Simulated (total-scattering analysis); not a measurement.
# S(Q) of liquid 55GeO₂–17CaO–28Al₂O₃ (mol %)

Liquid 55GeO₂–17CaO–28Al₂O₃ (mol %) at 2200 K, in a periodic box of 999 atoms; classical molecular dynamics, Morse and Coulomb pair potential with partial charges (Pedone, Malavasi, Menziani, Cormack and Segre, J. Phys. Chem. B 110, 11780 (2006)). The density is 3.44 g/cm³. All curves are averages over 8.0 ps. How it was made: 999 atoms placed at random at 3.26 g/cm³, melted at 4000 K for 8 ps, cooled at 100 K/ps. Whether it lies above its melting point isn't tested.

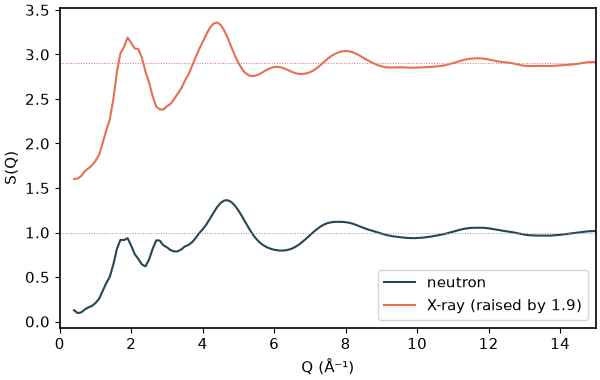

The X-ray curve is highest at Q = 4.38 Å⁻¹ (S ≈ 1.5), the neutron curve at 4.67 Å⁻¹ (S ≈ 1.4). The two differ because they weigh the pairs of atoms differently: Ge–Ge counts for 15 % with X-rays (at Q = 0, by the numbers of electrons) and 5 % with neutrons, O–O for 14 % and 40 %. The first clear peak of the X-ray curve, at 1.92 Å⁻¹, stands for a repeat length of 2π/Q = 3.27 Å. S(Q) may fall below zero in this (Faber–Ziman) form, because a smooth part from the difference between the atoms, ⟨f²⟩ − ⟨f⟩², is taken off first.

Unless a measurement is named, the values are calculated.

Cost of the run (LAMMPS, dynamics of 43113 steps in all, Ca49Al166Ge162O622, 999 atoms): 4.3 min of wall time on 1 thread of Arm Neoverse V1, shared host.
